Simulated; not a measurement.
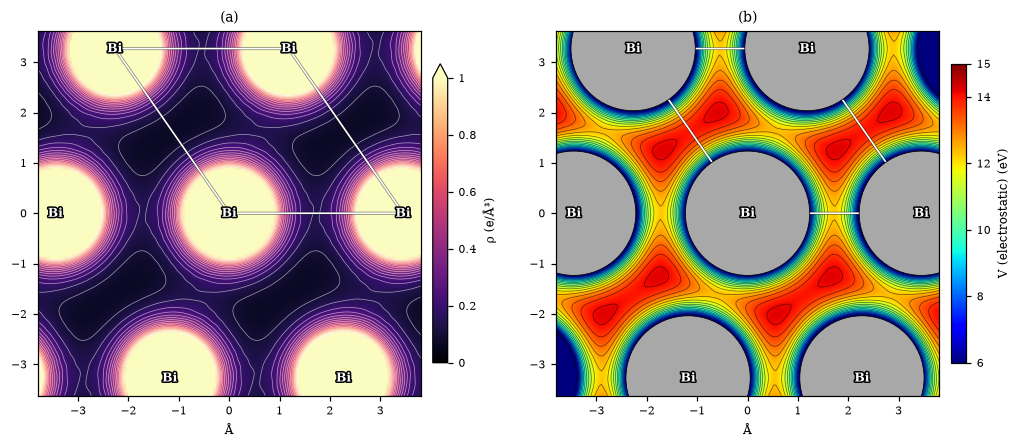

*Bi. (a) valence pseudo-density; (b) electrostatic potential (local pseudopotential plus Hartree) felt by an electron on the (11̄0) plane of the conventional cell. Grey discs cover the atomic cores in the potential map.*

Space group P-1; a structure from a database of computed crystals, not necessarily the ambient phase; changed on purpose from its base cell (cell strained at random at fixed volume).

Theory: Kohn-Sham DFT of a periodic cell, rPW86-PBE with D4, built-in PAW polarizable.

```
Bi
1.0
     1.91945    1.97784    1.96488
    -1.94349    2.00448   -1.96749
    -1.97558   -1.98044    2.02362
Bi
1
Cartesian
  0.0000 0.0000 0.0000
```

Q: Read the bonding off the picture.

A: Atoms in the plane: Bi.
Bi–Bi (3.45 Å): ρ at the midpoint is about 0.14 e/Å³.
Between the atoms the lowest density in this plane is 0.07 e/Å³.
Outside the cores the potential energy rises away from the atoms and is highest about 2.1 Å from the nearest atoms; its zero is arbitrary.

Cost: the run behind this took 7.2 s (wall time) on one thread of Arm Neoverse V1, with a peak memory of 0.39 GiB. Command: `dft run input.yaml --threads 1 --pin off --max-ram 2560MiB --backend cpu --events-out ev --progress --plain --runs-dir out`. The host was shared with other jobs. The program was a development build.
